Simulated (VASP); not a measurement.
## MnV: magnetic orders

Aim: compare collinear orders of MnV. The start is a cell from a database of measured crystal structures.

Main program and level: VASP 6.6.1; r2SCAN, DFT+U (Mn d 5 eV, V d 5 eV), spin-polarised, from parallel moments; plane waves and PAW (Mn, V), in the first sound run; inputs show where later runs differ.

## (1) Set-up

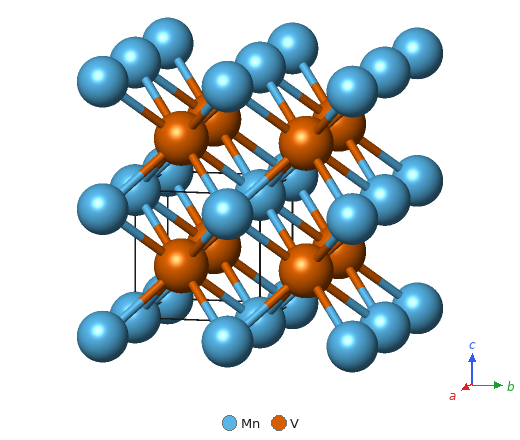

The starting structure, seen slightly off an axis (manganese blue, vanadium orange). 2×2×2 cells are drawn. Some periodic images of atoms are drawn too.

Coordinates:

```xyz
2
Lattice="2.9000 0.0000 0.0000 0.0000 2.9000 0.0000 0.0000 0.0000 2.9000" Properties=species:S:1:pos:R:3 pbc="T T T"
Mn    0.0000    0.0000    0.0000
V     1.4500    1.4500    1.4500
```

## (2) Magnetic order, start order fm, signs ++

Each run starts from other signs of the moments at the same geometry and cutoff; gentle mixing helps it keep them. Any wave vector in a name is a fraction of the reciprocal vectors of the first cell as typed.

Input file INCAR:

```
SYSTEM = MnV
PREC = Accurate
ENCUT = 350
EDIFF = 1E-06
NELM = 150
ISMEAR = 1
SIGMA = 0.1
LREAL = .FALSE.
ALGO = Normal
METAGGA = R2SCAN
LASPH = .TRUE.
NBANDS = 13
ISPIN = 2
MAGMOM = 4 2
LDAU = .TRUE.
LDAUTYPE = 2
LDAUL = 2 2
LDAUU = 5 5
LDAUJ = 0 0
LDAUPRINT = 1
LMAXMIX = 4
LORBIT = 11
LWAVE = .FALSE.
LCHARG = .TRUE.
KPAR = 2
AMIX = 0.2
BMIX = 1E-04
AMIX_MAG = 0.8
BMIX_MAG = 1E-04
```

Input file POSCAR:

```
MnV
1.0
    2.9000000000      0.0000000000      0.0000000000
    0.0000000000      2.9000000000      0.0000000000
    0.0000000000      0.0000000000      2.9000000000
Mn V
1 1
Direct
    0.0000000000      0.0000000000      0.0000000000
    0.5000000000      0.5000000000      0.5000000000
```

Input file KPOINTS:

```
Automatic mesh
0
Gamma
6 6 6
0 0 0
```

The projector-augmented-wave data sets are Mn and V (PBE family, release 64).

On the command line:

```
$ mpirun -np 2 vasp_std
```

Output:

```text
[banner, memory and clock lines left out]
running    2 mpi-ranks, on    1 nodes
 distrk:  each k-point on    1 cores,    2 groups
 distr:  one band on    1 cores,    1 groups

 POSCAR found type information on POSCAR MnV
 POSCAR found :  2 types and       2 ions
|                                                                             |
|               ----> ADVICE to this user running VASP <----                  |
|                                                                             |
|     You enforced a specific xc type in the INCAR file but a different       |
|     [... a line on the potential file left out ...]
|     I HOPE YOU KNOW WHAT YOU ARE DOING!                                     |
|                                                                             |

 LDA part: xc-table for (None), standard interpolation
 POSCAR, INCAR and KPOINTS ok, starting setup
 FFT: planning ... GRIDC
 FFT: planning ... GRID_SOFT
 FFT: planning ... GRID
 WAVECAR not read
 entering main loop
       N       E                     dE             d eps       ncg     rms          rms(c)
DAV:   1     0.448053002341E+02    0.44805E+02   -0.41661E+03  1104   0.875E+02
DAV:   2    -0.181358366898E+02   -0.62941E+02   -0.56986E+02  1040   0.189E+02
DAV:   3    -0.203221050151E+02   -0.21863E+01   -0.20635E+01  1143   0.505E+01
DAV:   4    -0.203592662228E+02   -0.37161E-01   -0.37103E-01  1373   0.567E+00
DAV:   5    -0.203607916813E+02   -0.15255E-02   -0.15254E-02  1430   0.106E+00    0.186E+01
DAV:   6    -0.189165369408E+02    0.14443E+01   -0.52937E+00  1374   0.375E+01    0.110E+01
DAV:   7    -0.190938839028E+02   -0.17735E+00   -0.14100E+00  1324   0.227E+01    0.773E+00
DAV:   8    -0.192312146932E+02   -0.13733E+00   -0.76567E-01  1476   0.132E+01    0.534E+00
DAV:   9    -0.192665908975E+02   -0.35376E-01   -0.12763E-01  1396   0.486E+00    0.404E+00
DAV:  10    -0.193181243283E+02   -0.51533E-01   -0.48837E-01  1362   0.758E+00    0.175E+00
DAV:  11    -0.193233190554E+02   -0.51947E-02   -0.80075E-02  1375   0.311E+00    0.106E+00
DAV:  12    -0.193267126839E+02   -0.33936E-02   -0.14915E-02  1359   0.157E+00    0.545E-01
DAV:  13    -0.193300542135E+02   -0.33415E-02   -0.11504E-02  1405   0.105E+00    0.255E-01
DAV:  14    -0.193308769535E+02   -0.82274E-03   -0.43976E-03  1371   0.805E-01    0.140E-01
DAV:  15    -0.193318896801E+02   -0.10127E-02   -0.70564E-04  1553   0.286E-01    0.141E-01
DAV:  16    -0.193311654693E+02    0.72421E-03   -0.36011E-04  1561   0.258E-01    0.136E-01
DAV:  17    -0.193283802567E+02    0.27852E-02   -0.94386E-03  1493   0.118E+00    0.178E-01
DAV:  18    -0.193243848244E+02    0.39954E-02   -0.11426E-02  1592   0.125E+00    0.191E-01
DAV:  19    -0.193235946369E+02    0.79019E-03   -0.89025E-04  1646   0.300E-01    0.194E-01
DAV:  20    -0.193271801352E+02   -0.35855E-02   -0.97230E-03  1472   0.119E+00    0.123E-01
DAV:  21    -0.193309676309E+02   -0.37875E-02   -0.17864E-02  1529   0.159E+00    0.131E-01
DAV:  22    -0.193341029060E+02   -0.31353E-02   -0.60019E-03  1646   0.934E-01    0.102E-01
DAV:  23    -0.193363443161E+02   -0.22414E-02   -0.62936E-03  1519   0.996E-01    0.110E-01
DAV:  24    -0.193361934232E+02    0.15089E-03   -0.31358E-04  1536   0.226E-01    0.998E-02
DAV:  25    -0.193361341843E+02    0.59239E-04   -0.16080E-05  1504   0.403E-02    0.102E-01
DAV:  26    -0.193361646885E+02   -0.30504E-04   -0.20850E-06   736   0.223E-02    0.103E-01
DAV:  27    -0.193361518485E+02    0.12840E-04   -0.41934E-07   560   0.114E-02    0.104E-01
DAV:  28    -0.193364675208E+02   -0.31567E-03   -0.22254E-04  1556   0.175E-01    0.915E-02
DAV:  29    -0.193366522421E+02   -0.18472E-03   -0.12793E-04  1614   0.126E-01    0.726E-02
DAV:  30    -0.193369484910E+02   -0.29625E-03   -0.11243E-03  1569   0.393E-01    0.849E-02
[...]
DAV:  36    -0.193370703299E+02   -0.36330E-04   -0.51634E-05  1437   0.997E-02    0.783E-02
DAV:  37    -0.193371069786E+02   -0.36649E-04   -0.52652E-05  1637   0.947E-02    0.832E-02
DAV:  38    -0.193370641384E+02    0.42840E-04   -0.52187E-05  1511   0.103E-01    0.722E-02
DAV:  39    -0.193370572691E+02    0.68693E-05   -0.64645E-05  1474   0.957E-02    0.544E-02
DAV:  40    -0.193370294955E+02    0.27774E-04   -0.90645E-05  1515   0.124E-01    0.305E-02
DAV:  41    -0.193370260760E+02    0.34195E-05   -0.21335E-05  1401   0.567E-02    0.203E-02
DAV:  42    -0.193370182104E+02    0.78656E-05   -0.95625E-06  1343   0.412E-02    0.155E-02
DAV:  43    -0.193370123944E+02    0.58160E-05   -0.15146E-06   655   0.183E-02    0.142E-02
DAV:  44    -0.193370029757E+02    0.94187E-05   -0.53621E-06   967   0.278E-02    0.138E-02
DAV:  45    -0.193369714360E+02    0.31540E-04   -0.30651E-05  1526   0.734E-02    0.185E-02
DAV:  46    -0.193369653588E+02    0.60772E-05   -0.38496E-06   897   0.221E-02    0.193E-02
DAV:  47    -0.193369650864E+02    0.27235E-06   -0.48130E-07   533   0.102E-02
   1 F= -.19336965E+02 E0= -.19337441E+02  d E =0.142825E-02  mag=     6.6754
```

The job ended after 84 s (2 MPI ranks of Intel Xeon Platinum 8259CL at 2.50GHz (Skylake/Cascade Lake), shared host; peak memory 0.24 GiB; 2.8 min of CPU time).

Lines that name or quote the potential files are left out of all logs, and their timing lines are given in words.

From OUTCAR (step 2):

```text
ion  position               nearest neighbor table
   1  0.000  0.000  0.000-   2 2.51   2 2.51   2 2.51   2 2.51   2 2.51   2 2.51   2 2.51   2 2.51

  LATTYP: Found a simple cubic cell.
 ALAT       =     2.9000000000

 Subroutine GETGRP returns: Found 48 space group operations
 (whereof 48 operations were pure point group operations)

The static configuration has the point symmetry O_h .

 Found     20 irreducible k-points:

   k-points           NKPTS =     20   k-points in BZ     NKDIM =     20   number of bands    NBANDS=     13

   dimension x,y,z NGX =    18 NGY =   18 NGZ =   18
   dimension x,y,z NGXF=    36 NGYF=   36 NGZF=   36

   ENCUT  =  350.0 eV  25.72 Ry    5.07 a.u.   4.42  4.42  4.42*2*pi/ulx,y,z

   NELECT =      12.0000    total number of electrons

 k-points in reciprocal lattice and weights: Automatic mesh
   0.00000000  0.00000000  0.00000000       0.005
   0.16666667  0.00000000  0.00000000       0.028
   0.33333333  0.00000000  0.00000000       0.028
   0.50000000  0.00000000  0.00000000       0.014
   0.16666667  0.16666667  0.00000000       0.056
   0.33333333  0.16666667  0.00000000       0.111
   0.50000000  0.16666667  0.00000000       0.056
   0.33333333  0.33333333  0.00000000       0.056
   0.50000000  0.33333333  0.00000000       0.056
[...]
0.50000000  0.50000000  0.33333333       0.028
   0.50000000  0.50000000  0.50000000       0.005

atom =   1  type =  1  l = 2

 onsite density matrix

spin component  1

  0.8845  0.0000 -0.0000 -0.0000 -0.0000
  0.0000  0.8845 -0.0000 -0.0000 -0.0000
 -0.0000 -0.0000  0.9536 -0.0000 -0.0000
 -0.0000 -0.0000 -0.0000  0.8845  0.0000
 -0.0000 -0.0000 -0.0000  0.0000  0.9536

spin component  2

  0.0330  0.0000 -0.0000  0.0000  0.0000
  0.0000  0.0330 -0.0000  0.0000 -0.0000
 -0.0000 -0.0000  0.1854  0.0000  0.0000
  0.0000  0.0000  0.0000  0.0330  0.0000
  0.0000 -0.0000  0.0000  0.0000  0.1854

 occupancies and eigenvectors

  o =  0.0330  v =  0.0000  0.0000  0.0000  0.0000  0.0000  1.0000 -0.0018  0.0000 -0.0015 -0.0000      0.0000  0.0000  0.0000  0.0000  0.0000  0.0000  0.0000  0.0000  0.0000  0.0000
  o =  0.0330  v =  0.0000  0.0000  0.0000  0.0000  0.0000  0.0018  0.9997  0.0000 -0.0239  0.0000      0.0000  0.0000  0.0000  0.0000  0.0000  0.0000  0.0000  0.0000  0.0000  0.0000
  o =  0.0330  v =  0.0000  0.0000  0.0000  0.0000  0.0000  0.0015  0.0239 -0.0000  0.9997 -0.0000      0.0000  0.0000  0.0000  0.0000  0.0000  0.0000  0.0000  0.0000  0.0000  0.0000
  o =  0.1854  v =  0.0000  0.0000  0.0000  0.0000  0.0000 -0.0000 -0.0000  1.0000  0.0000 -0.0028      0.0000  0.0000  0.0000  0.0000  0.0000  0.0000  0.0000  0.0000  0.0000  0.0000
  o =  0.1854  v =  0.0000  0.0000  0.0000  0.0000  0.0000  0.0000  0.0000  0.0028  0.0000  1.0000      0.0000  0.0000  0.0000  0.0000  0.0000  0.0000  0.0000  0.0000  0.0000  0.0000
  o =  0.8845  v =  1.0000 -0.0003  0.0000  0.0009  0.0000  0.0000  0.0000  0.0000  0.0000  0.0000      0.0000  0.0000  0.0000  0.0000  0.0000  0.0000  0.0000  0.0000  0.0000  0.0000
  o =  0.8845  v = -0.0009 -0.0045  0.0000  1.0000 -0.0000  0.0000  0.0000  0.0000  0.0000  0.0000      0.0000  0.0000  0.0000  0.0000  0.0000  0.0000  0.0000  0.0000  0.0000  0.0000
  o =  0.8845  v = -0.0003 -1.0000  0.0000 -0.0045  0.0000  0.0000  0.0000  0.0000  0.0000  0.0000      0.0000  0.0000  0.0000  0.0000  0.0000  0.0000  0.0000  0.0000  0.0000  0.0000
  o =  0.9536  v =  0.0000 -0.0000 -1.0000  0.0000 -0.0014  0.0000  0.0000  0.0000  0.0000  0.0000      0.0000  0.0000  0.0000  0.0000  0.0000  0.0000  0.0000  0.0000  0.0000  0.0000
  o =  0.9536  v = -0.0000  0.0000 -0.0014  0.0000  1.0000  0.0000  0.0000  0.0000  0.0000  0.0000      0.0000  0.0000  0.0000  0.0000  0.0000  0.0000  0.0000  0.0000  0.0000  0.0000

atom =   2  type =  2  l = 2

 onsite density matrix

spin component  1

  0.5282  0.0000  0.0000 -0.0000  0.0000
  0.0000  0.5282  0.0000 -0.0000 -0.0000
  0.0000  0.0000  0.7230  0.0000  0.0000
 -0.0000 -0.0000  0.0000  0.5282 -0.0000
  0.0000 -0.0000  0.0000 -0.0000  0.7230

spin component  2

  0.0863  0.0000  0.0000 -0.0000 -0.0000
  0.0000  0.0863  0.0000 -0.0000  0.0000
  0.0000  0.0000  0.1757  0.0000 -0.0000
 -0.0000 -0.0000  0.0000  0.0863 -0.0000
 -0.0000  0.0000 -0.0000 -0.0000  0.1757

 occupancies and eigenvectors

  o =  0.0863  v =  0.0000  0.0000  0.0000  0.0000  0.0000  0.0002  0.0016 -0.0000  1.0000  0.0000      0.0000  0.0000  0.0000  0.0000  0.0000  0.0000  0.0000  0.0000  0.0000  0.0000
  o =  0.0863  v =  0.0000  0.0000  0.0000  0.0000  0.0000 -0.0003  1.0000 -0.0000 -0.0016 -0.0000      0.0000  0.0000  0.0000  0.0000  0.0000  0.0000  0.0000  0.0000  0.0000  0.0000
  o =  0.0863  v =  0.0000  0.0000  0.0000  0.0000  0.0000  1.0000  0.0003 -0.0000 -0.0002  0.0000      0.0000  0.0000  0.0000  0.0000  0.0000  0.0000  0.0000  0.0000  0.0000  0.0000
  o =  0.1757  v =  0.0000  0.0000  0.0000  0.0000  0.0000  0.0000 -0.0000 -0.0003  0.0000 -1.0000      0.0000  0.0000  0.0000  0.0000  0.0000  0.0000  0.0000  0.0000  0.0000  0.0000
  o =  0.1757  v =  0.0000  0.0000  0.0000  0.0000  0.0000 -0.0000 -0.0000 -1.0000 -0.0000  0.0003      0.0000  0.0000  0.0000  0.0000  0.0000  0.0000  0.0000  0.0000  0.0000  0.0000
  o =  0.5282  v =  0.0001 -0.9940 -0.0000  0.1094  0.0000  0.0000  0.0000  0.0000  0.0000  0.0000      0.0000  0.0000  0.0000  0.0000  0.0000  0.0000  0.0000  0.0000  0.0000  0.0000
  o =  0.5282  v =  0.0001  0.1094  0.0000  0.9940 -0.0000  0.0000  0.0000  0.0000  0.0000  0.0000      0.0000  0.0000  0.0000  0.0000  0.0000  0.0000  0.0000  0.0000  0.0000  0.0000
  o =  0.5282  v =  1.0000  0.0001 -0.0000 -0.0001 -0.0000  0.0000  0.0000  0.0000  0.0000  0.0000      0.0000  0.0000  0.0000  0.0000  0.0000  0.0000  0.0000  0.0000  0.0000  0.0000
  o =  0.7230  v =  0.0000  0.0000 -0.0018  0.0000  1.0000  0.0000  0.0000  0.0000  0.0000  0.0000      0.0000  0.0000  0.0000  0.0000  0.0000  0.0000  0.0000  0.0000  0.0000  0.0000
  o =  0.7230  v = -0.0000 -0.0000 -1.0000  0.0000 -0.0018  0.0000  0.0000  0.0000  0.0000  0.0000      0.0000  0.0000  0.0000  0.0000  0.0000  0.0000  0.0000  0.0000  0.0000  0.0000

 average (electrostatic) potential at core
       1 -46.9657       2 -41.4611

 E-fermi :   7.7789

 spin component 1
 k-point     1 :       0.0000    0.0000    0.0000
  band No.  band energies     occupation
    ...
      4       2.7163      1.00000
      5       2.7163      1.00000
      6       2.7163      1.00000
      7       5.6321      1.00000
      8       5.6321      1.00000
      9       8.8983     -0.00000
     10       8.8983     -0.00000
     11       8.8984     -0.00000
     12      16.7695      0.00000
     13      16.7695      0.00000

 k-point     2 :       0.1667    0.0000    0.0000
  band No.  band energies     occupation
    ...
      4       2.6468      1.00000
      5       2.6468      1.00000
      6       2.8072      1.00000
      7       5.3387      1.00000
      8       5.7690      1.00000
      9       8.2957     -0.00000
     10       8.2958     -0.00000
     11       8.7832     -0.00000
     12      14.1601      0.00000
     13      17.9690      0.00000

 k-point     3 :       0.3333    0.0000    0.0000
  band No.  band energies     occupation
    ...
      6       3.0007      1.00000
      7       4.6246      1.00000
      8       5.9115      1.00000
      9       7.3358      1.00000
     10       7.3358      1.00000
     11       8.5413     -0.00000
     12      10.6856      0.00000
     13      20.7149      0.00000

 k-point     4 :       0.5000    0.0000    0.0000
  band No.  band energies     occupation
    ...
      6       3.1032      1.00000
      7       4.1488      1.00000
      8       5.5996      1.00000
      9       6.9287      1.00000
     10       6.9287      1.00000
     11       8.4134     -0.00000
     12       9.2220     -0.00000
     13      21.8850      0.00000

 k-point     5 :       0.1667    0.1667    0.0000
  band No.  band energies     occupation
    ...
      5       2.5534      1.00000
      6       2.8695      1.00000
      7       5.4191      1.00000
      8       5.7271      1.00000
      9       7.6977      0.99293
     10       7.9222     -0.03049
     11       8.8124     -0.00000
     12      14.3525      0.00000
     13      15.9599      0.00000

 k-point     6 :       0.3333    0.1667    0.0000
  band No.  band energies     occupation
    ...
      6       2.7814      1.00000
      7       5.0838      1.00000
      8       5.8390      1.00000
      9       7.0224      1.00000
     10       7.5369      1.00164
     11       8.6379     -0.00000
     12      11.1573      0.00000
     13      17.5465      0.00000

  Total       11.1922254     11.1922254     11.1922254      0.0000000     -0.0000000      0.0000000
  in kB      735.2466180    735.2466180    735.2466180      0.0000000     -0.0000000      0.0000000
  external PRESSURE =     735.2466180 kB  Pullay stress =       0.0000000 kB

  energy-cutoff  :      350.00
  volume of cell :       24.39
      direct lattice vectors                 reciprocal lattice vectors
     2.900000000  0.000000000  0.000000000     0.344827586  0.000000000  0.000000000
     0.000000000  2.900000000  0.000000000     0.000000000  0.344827586  0.000000000
     0.000000000  0.000000000  2.900000000     0.000000000  0.000000000  0.344827586

 POSITION                                       TOTAL-FORCE (eV/Angst)
 -----------------------------------------------------------------------------------
      0.00000      0.00000      0.00000         0.000000      0.000000      0.000000
      1.45000      1.45000      1.45000         0.000000      0.000000      0.000000
 -----------------------------------------------------------------------------------
    total drift:                               -0.000000     -0.000000     -0.000000

  FREE ENERGIE OF THE ION-ELECTRON SYSTEM (eV)
  ---------------------------------------------------
  free  energy   TOTEN  =       -19.3369650864 eV

  energy  without entropy=      -19.3383933319  energy(sigma->0) =      -19.33744117

 total charge
# of ion       s       p       d       tot
------------------------------------------
    1        0.469   0.497   5.006   5.971
    2        0.608   0.750   3.602   4.960
--------------------------------------------------
tot          1.077   1.247   8.608  10.932

 magnetization (x)
# of ion       s       p       d       tot
------------------------------------------
    1        0.033   0.062   4.078   4.173
    2       -0.031   0.078   2.404   2.451
--------------------------------------------------
tot          0.001   0.140   6.482   6.624

[... 6 further parts left out ...]
```

The magnetic state follows from one typed start and may not be the lowest. The k-mesh is coarse for a metal. A U on the itinerant d states of such a compound is hard to justify; it moves the bands at the Fermi level and favours large moments. The PAW data sets were made with PBE, which is usual practice but a small mismatch for other functionals. The data sets Mn and V keep the semicore shell frozen, which is cheaper and a little less accurate.

This step gave:

```yaml
electronic_cycles: 47
electrons: 12
free_energy_toten: -19.34 eV
energy_at_zero_smearing: -19.34 eV
fermi_energy: 7.779 eV
moment_of_the_cell_from_the_last_line_of_the_log: 6.68 μB
metallic: yes
```

Spin moment in the PAW sphere by atom:

| atom | spin moment in the PAW sphere (μB) |
| --- | --- |
| Mn1 | 4.17 |
| V2 | 2.45 |

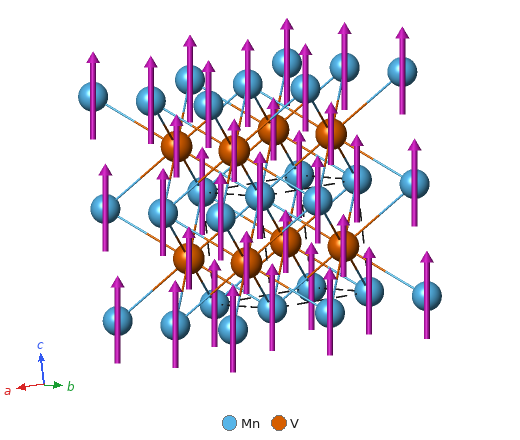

Spin moment in the PAW sphere as arrows, the longest 4.17 μB. Up and down stand for the sign. Arrows give size and sign along the axis of quantisation, drawn up and down the page. 2×2×2 cells are drawn. Some periodic images of atoms are drawn too.

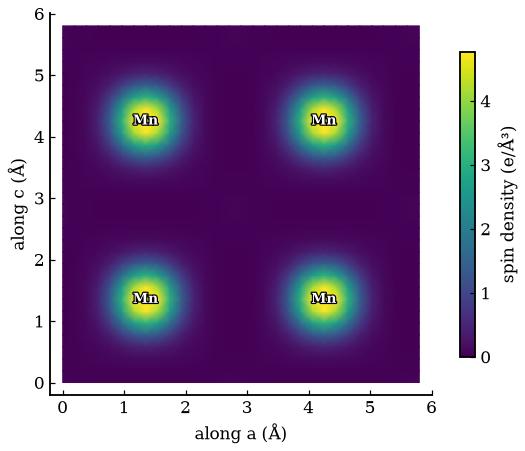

Spin density in the ac plane at fractional y = 0.000, with atoms of Mn within 0.2 Å of it. The map starts off the cell's origin, so that atoms lie inside it.

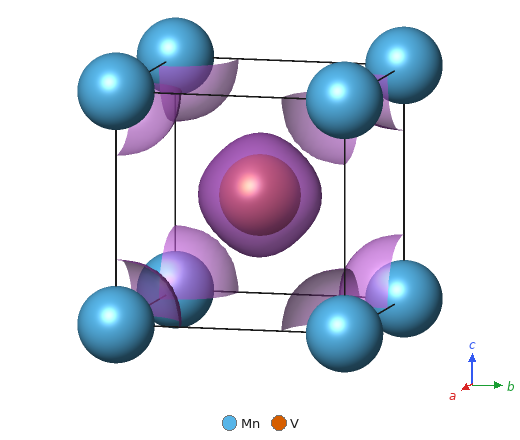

Surface of spin density = 0.41 e/Å³, which holds about 70 % of the integral of its size.

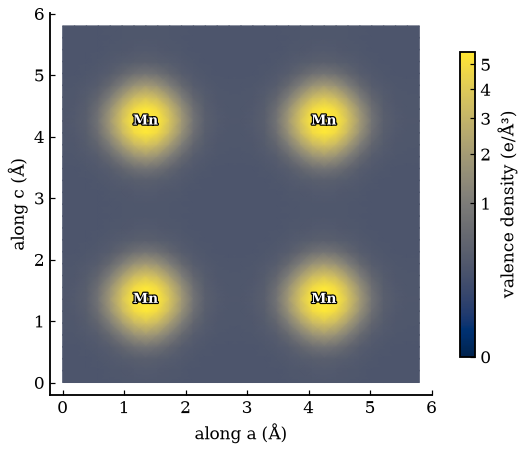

Valence density in the ac plane at fractional y = 0.000, with atoms of Mn within 0.2 Å of it. It is the smooth field of the valence electrons, not physical close to the nuclei. The map starts off the cell's origin, so that atoms lie inside it. The colour scale is stretched toward low values.

The largest moment at the end is 4.17 μB, and the moments of the cell sum to 6.68 μB.

(Part 1 of 4 ends here.)

[Lines on the potential files, build, host, timing and source positions are cut from VASP's logs without a mark.]

[Logs are printed without paths, hosts, clocks, repeated set-up lines and the standing remarks that a program may print on its own settings, such as how far it seeks lower states.]

[Hosts, paths, dates, database ids (printed as entryN), source tags and the programs' standing remarks are cut or masked in the printed files.]

[Runs that stopped without an error message from VASP are left out.]

[In band tables of VASP the shares of atoms and orbitals are scaled to a sum of 1 inside the atoms' spheres.]
